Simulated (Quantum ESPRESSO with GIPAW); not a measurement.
# ¹³C powder pattern of CH₃I at rest

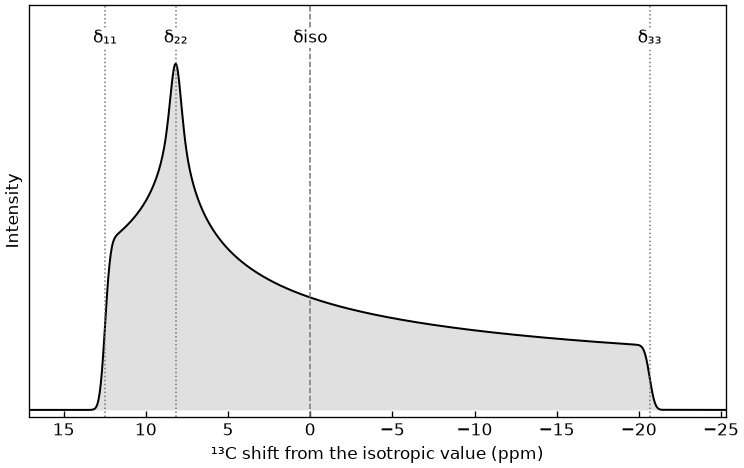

CH₃I (space group Pnma, No. 62). GIPAW with PBEsol, as programmed for Quantum ESPRESSO, gave the shielding tensors, after the atoms had been relaxed in the given cell. The plot shows what the C site would give in a powder that doesn't spin, from the shielding tensor alone; couplings to other nuclei are left out, and 0.60 ppm of broadening is added. No reference line is used, so all values count from the isotropic shift.

Each C atom has one I and three H at 1.10 to 2.15 Å. The pattern's two ends give δ₁₁ = 12.5 ppm and δ₃₃ = −20.7 ppm, its peak δ₂₂ = 8.2 ppm. The span is 33.2 ppm. Fast spinning at the magic angle would gather all this into one line at zero, the mean of the three. Spin–orbit coupling, which iodine would call for, is left out. Whether CH₃I takes this structure at room conditions isn't tested here.

Unless a measurement is named, the values are calculated.

Measured cost of this study's runs, whether or not they are used above (PBEsol, H3CI, 20 atoms, k-mesh 5×3×3, cutoff 55 Ry), all on 4 MPI ranks of Arm Neoverse V1, shared host:

| program | run | wall time |
| --- | --- | --- |
| Quantum ESPRESSO's pw.x | SCF | 1.7 min |
| Quantum ESPRESSO's gipaw.x | NMR shieldings | 13 min |

Each time is that of one step. Some steps read the files of earlier runs, which need not all be listed here.

[This study's Quantum ESPRESSO runs used a patched development version (8.0dev).]
